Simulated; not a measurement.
# Reflection and absorption of Cu₂O

Cuprite (Cu₂O) in the cubic space group Pn3̄m, a = 4.260 Å. The program computed the response with PBE, from independent transitions between the bands, on a mesh of 6 × 6 × 6 k-points with the bands interpolated in between, with Gaussian lines of 0.17 eV full width. The curves follow from the dielectric function.

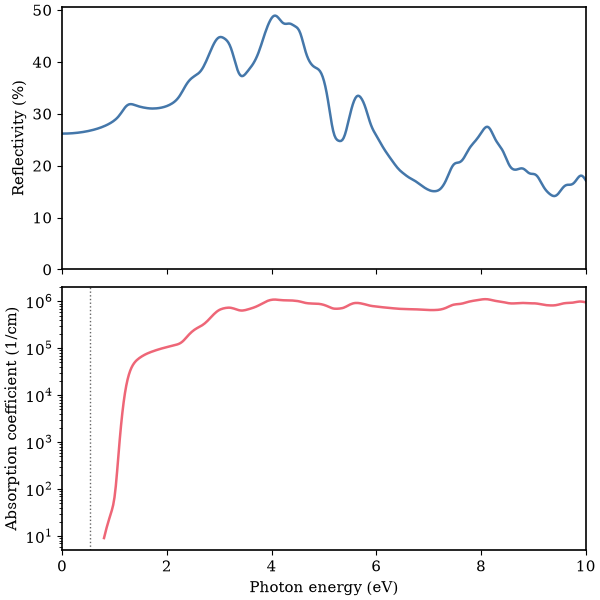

At normal incidence a surface in air reflects 26.2 % of light far below the gap, as long as the ions hold still. In the range shown reflectivity peaks at 4.1 eV with 49 %. The dotted line marks the smallest vertical gap, 0.53 eV. The absorption curve is drawn from 0.8 eV on, since nearer the gap the width of the lines shapes it. At 2.0 eV the coefficient is 110000 per cm, so the intensity falls to 1/e within 94.2 nm.

Excitons are missing, so measured absorption is stronger near its onset. Local fields are left out too. Since PBE tends to underestimate gaps, a measured spectrum probably starts at higher energy, and what the run absorbs below the true gap is an error of the functional.

The run (SCF, optical response and bands, PBE, Cu2O, 6 atoms, k-mesh 5×5×5, cutoff 420 eV, dense mesh 6×6×6) took 22 s on 4 threads of Arm Neoverse V2, shared host.
